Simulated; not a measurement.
# Li6MgBr8 (Fm-3m): Mg_i (7-fold void), q = 0, part 2 of 2

How does the lattice of Li6MgBr8 (Fm-3m) respond to Mg_i (7-fold void) at charge 0, and which states lie at the filling edge? The model is a cell of 60 host atoms with 1 Mg put in.

Plane-wave PAW DFT, PBEsol; relaxation and single points of a defect supercell.

So far: The structure; Geometry, PBEsol.

## (3) Single point

Level of this step: plane-wave PAW DFT, PBEsol; single point of a neutral defect supercell on the structure relaxed with PBEsol.

Defect states can disperse in a cell of this size, so the energy is taken again at a 2×2×2 shifted mesh, on the relaxed structure. This run also reports how far each state near the gap is spread.

The sampling is now a 2×2×2 shifted mesh.

q0.point/input.yaml reads:

```yaml
crystal:
  checkpoint: "../q0.relax.run"
  host: checkpoint
basis:
  ecutwfc: 420
  xc_grid: 2
hamiltonian:
  xc: pbesol
kpoints:
  mp_grid: { grid: [2, 2, 2], shift: [0.5, 0.5, 0.5] }
scf:
  occupations: { method: fermi_dirac, width: 0.01 }
  max_iter: 100
output:
  forces: true
  eigenvalues: true
  charged_corrections:
    epsilon: 3.52
    static_epsilon: 11.03
    defect_position: [0.377889, 0.622111, 0.622111]
  eigenstates: { localisation: true }
  populations: true
  band_densities: [{ bands: [v1, v1] }, { bands: [c1, c1] }]
  write_density: true
  write_potential: true
  volumetric_format: npy
checkpoint:
  read: "../q0.relax.run"
  write: "../q0.point.run"
  compress: false
  write_wavefunctions: false
  write_every: 100000
```

Launch:

```
> dft run input.yaml --threads 4 --pin off --max-ram 7536MiB --backend cpu --events-out ev --progress --plain --runs-dir out
```

Numbers of over 12 decimals in the logs are rounded to 6 here.

The log of the run:

```text
[...]
crystal.checkpoint: the structure is that of <dir>, a `relax` run, at its step 15: its result, under pbesol at a charge of 0 e; 61 atoms read, 0 with a starting moment; crystal.structure_sha256 for this input is
[...]
Crystal: 61 atoms, lattice volume = 1276.281 Å³
Basis set: ecut = 420 eV, 24885 PW (Γ), exchange–correlation on 150×150×150 points (8 copies of the dense FFT grid, shifted against one another)
Bands: 234, of which v1, the nominal top of the filled ones, is band 173 counted from 1 (172 counted from 0)
Symmetry: 1 space group operations
[...]
k-points: 4 of 8 (time reversal used)
[...]
Stability of the state it starts from, as read at its close in the unpolarized treatment: not read negative (Ritz values of 1 − χ₀K, real part plus size of imaginary part, from 1.0 to 1.5, by its mixing steps under no symmetry)
[...]
iter 1 solved again at ethr=9.77e-7 eV; its pass at ethr=3.10e-3 eV (dr2=3.38e-3 eV) is discarded
[...]
SCF iter   5: F=-102089.190784 eV  HF=-102089.190784 eV  |F-HF|=8.82e-9  |Δ(HF+E_count)|=   5.16e-7  Δρ=1.67e-6  dr2=4.95e-8  ethr=2.89e-11  ⟨swp⟩=23.8  Hψ=8994  notcnv=0
SCF 1 converged in 5 iterations: F = -102089.190784 eV  dr2 = 4.95e-8
[...]
SCF converged after 5 iterations
Free energy (F): -102089.190784 eV
[...]
Internal energy: -102089.190784 eV  (E = F + TS)
E sigma→0 (E₀):  -102089.190784 eV
Fermi energy:    7.427689 eV
[...]
--- Forces (eV/Å), atoms counted from 1 ---
  atom   1  Li     0.00057273    -0.00059378     0.00085796
  atom   2  Li     0.00131456    -0.00042065     0.00099673
  [... 9 atoms left out ...]
  atom  12  Li    -0.00016478    -0.00179990    -0.00266968
  [... 5 atoms left out ...]
  atom  18  Li     0.00224733     0.00128358    -0.00039277
  [... 11 atoms left out ...]
  atom  30  Br     0.00354719     0.00089582     0.00038576
  [... 2 atoms left out ...]
  atom  33  Br    -0.00406770    -0.00196419    -0.00093026
  [... 2 atoms left out ...]
  atom  36  Br     0.00133388     0.00081784     0.00089024
  [... 9 atoms left out ...]
  atom  46  Br    -0.00136701    -0.01772535    -0.01725009
  [... 5 atoms left out ...]
  atom  52  Br     0.01893271     0.02333826     0.00205463
  [... 7 atoms left out ...]
  atom  60  Br     0.01906014     0.00218400     0.02380194
  atom  61  Mg     0.00001349    -0.00176005    -0.00370387
  max |Σ_I F_I| component: 4.50e-5 eV/Å
--- Band table (eV) ---
[...]
[... further k-points left out ...]
--- Löwdin populations: 61 sites ---
  site symbol       q [e]
     0     Li      2.3956
     1     Li      2.4010
  [... 9 atoms left out ...]
    11     Li      2.4009
  [... 5 atoms left out ...]
    17     Li      2.4010
  [... 11 atoms left out ...]
    29     Br      7.5476
  [... 2 atoms left out ...]
    32     Br      7.5476
  [... 2 atoms left out ...]
    35     Br      7.5474
  [... 9 atoms left out ...]
    45     Br      7.5705
  [... 5 atoms left out ...]
    51     Br      7.5706
  [... 7 atoms left out ...]
    59     Br      7.5706
    60     Mg      9.3880
  spilling = 0.007525 (of n_electrons = 346.000000)
--- Band densities, each state counted as filled ---
  window                                       electrons  max residual (eV)  cut levels
  bands: [v1, v1]                               2.000000             1.8e-9           0
  bands: [c1, c1]                               2.000000             4.5e-4           0
```

Run time: 99 s. Hardware: 4 threads of Arm Neoverse V1, shared host; peak memory 5 GiB.

Under PBEsol at a 2×2×2 shifted mesh the largest force component on this structure is 0.02 eV/Å.

From eigenstates.tsv, first k-point; energies on the run's zero. The participation number counts the atoms that a state is spread over, of 61; bands count from 0.

```csv
spin,band,energy (eV),occupation,participation,largest share on,share
both,167,2.406,2.00,29.1,Br43,0.07
both,168,2.407,2.00,29.2,Br58,0.06
both,169,2.430,2.00,30.8,Br55,0.04
both,170,2.502,2.00,35.1,Br43,0.04
both,171,2.502,2.00,35.1,Br53,0.04
both,172,6.786,2.00,6.3,Mg61,0.37
both,173,8.058,0.00,42.2,Mg61,0.09
both,174,8.244,0.00,58.1,Mg61,0.03
both,175,8.391,0.00,15.1,Mg27,0.16
both,176,8.392,0.00,15.2,Mg26,0.18
both,177,8.470,0.00,38.2,Mg25,0.10
```

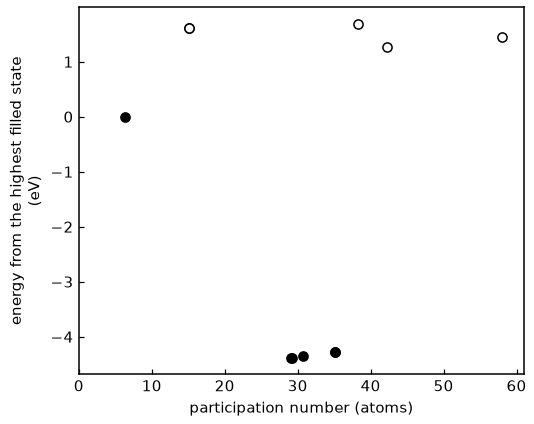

States next to the filling edge at the first k-point: energy against spread. Filled marks are occupied, open marks empty.

Under PBEsol at the first k-point of a 2×2×2 shifted mesh, the highest filled state is spread over 6 of 61 atoms, and the lowest empty one, 1.27 eV above it, is spread over 42 of 61 atoms.

Valence electrons by atom (Löwdin), nearest atoms first, with the excess over far atoms of the same element, which can also hold differences between inequivalent host sites (the log counts sites from 0):

```csv
atom,distance from the centre (Å),electrons,excess
Mg61,2.25,9.388,0.806
Br46,2.39,7.571,0.014
Br52,2.42,7.571,0.014
Br60,2.42,7.571,0.014
Br30,2.43,7.548,-0.009
Li12,2.45,2.401,0.004
Li2,2.48,2.401,0.004
Li18,2.48,2.401,0.004
```

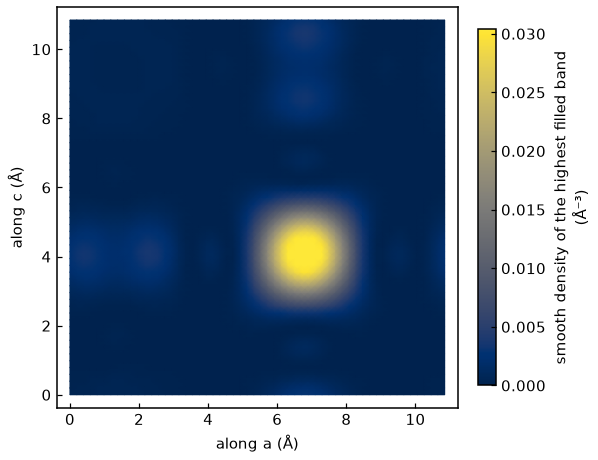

Smooth density of the highest filled band in the ac plane at fractional y = 0.622, through the centre.

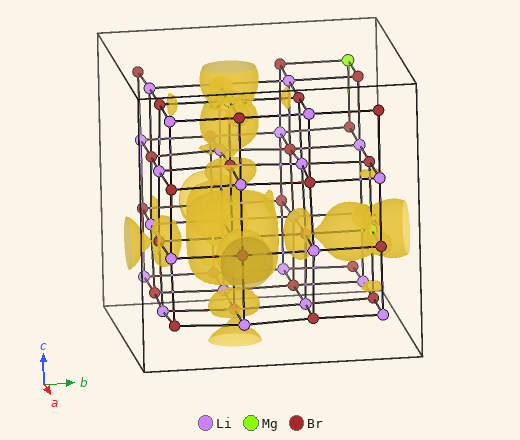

Surface of smooth density of the highest filled band = 0.0059 Å⁻³, which holds about 70 % of the integral of its size.

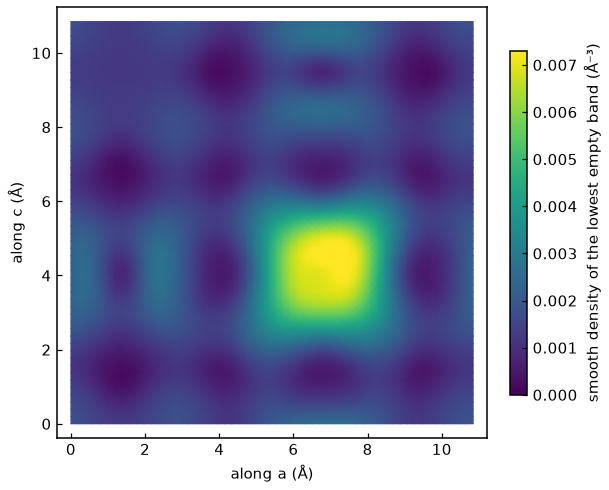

Smooth density of the lowest empty band in the ac plane at fractional y = 0.622, through the centre.

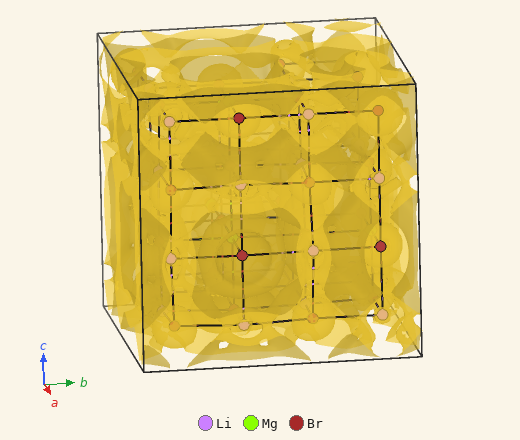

Surface of smooth density of the lowest empty band = 0.0013 Å⁻³, which holds about 70 % of the integral of its size.

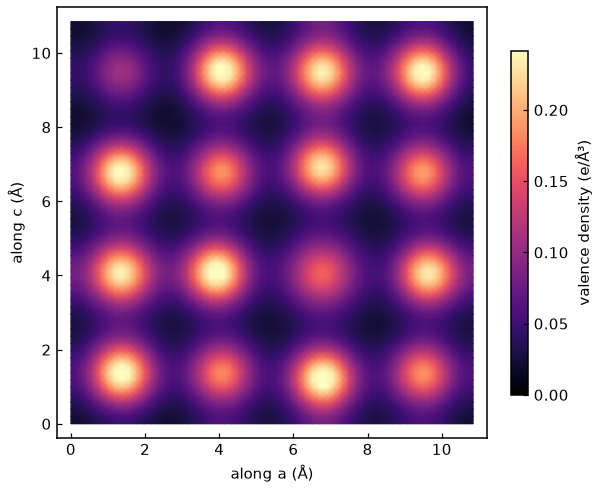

Valence density in the ac plane at fractional y = 0.622, through the centre. It is the smooth field of the valence electrons, not physical close to the nuclei.

## (4) Outcome

```json
{"charge": "0", "total moment": "none, the run has no spin polarisation", "energy gained in the first finished relaxation of this state as set up": "4.41 eV, from the start as set up", "largest displacement from the places given at the start": "2.25 Å", "neighbours of Mg61": "Br 2.86, Br 2.86, Br 2.86, Br 2.86, Br 2.86, Br 2.86 Å", "highest filled state at the first k-point": "spread over 6 of 61 atoms", "lowest empty state at the first k-point": "1.27 eV above it, spread over 42 of 61 atoms"}
```

What this shows: At charge 0 the cell relaxes by 4.41 eV from its start (a figure that depends in part on that start) in its first finished relaxation; after the last one (PBEsol) atoms stand up to 2.25 Å from the places given at the start; at the first k-point the highest filled state is spread over 6 of 61 atoms and the lowest empty one lies 1.27 eV above it. place-levels (PBEsol) holds charge 0 at 0 μB, and puts (+1/0) at 4.00 eV and (0/−1) at 5.19 eV (with band filling) above the valence top, with a gap of 4.68 eV. The energy fell by 4.406 eV from the randomly displaced start; against the sites as typed, Mg61 ends farthest off, by 2.25 Å, once the mean shift is taken out. Mg61 ends 2.25 Å from where it was put, so the defect's name tells the start alone. What this leaves open: PBEsol makes the gap too small and tends to spread out bound carriers.

[Logs are printed without paths, hosts, clocks, repeated set-up lines and the standing remarks that a program may print on its own settings, such as how far it seeks lower states.]

[Hosts, paths, dates, database ids (printed as entryN), source tags and the programs' standing remarks are cut or masked in the printed files.]

[A defect's name tells the site on which it was built; relaxed atoms can leave that site.]

[For some hosts the program warned that the k-mesh of the response run may be too coarse for force constants and the static dielectric constant; such warnings are not shown here.]
